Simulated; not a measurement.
# Atoms in K₂BiF₅

K₂BiF₅, orthorhombic, space group Pnma (No. 62); a = 11.367 Å, b = 7.469 Å and c = 6.587 Å. Cell and atoms were relaxed with PBEsol.

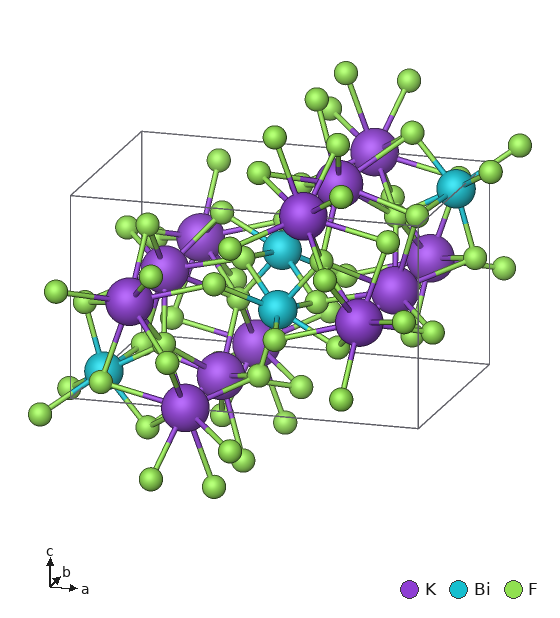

The frame is the conventional cell. Atoms beyond the cell are drawn where they complete the neighbours of those inside.

Around each K lie eight F, 2.68–2.92 Å away. Each Bi has seven F neighbours, five at 2.22–2.30 Å and two at 2.49 Å, at the corners of a distorted pentagonal bipyramid. Taken together, the bonds run through the whole crystal in three dimensions.

With 4 formula units in a cell of 559.3 Å³ the density is 4.54 g/cm³. The run says nothing on whether this crystal structure is the stable one.

Measured cost: 6.1 min on 4 threads of Arm Neoverse V1, shared host (cell relaxation, PBEsol, K2BiF5, 32 atoms, k-mesh 3×4×4, cutoff 420 eV).
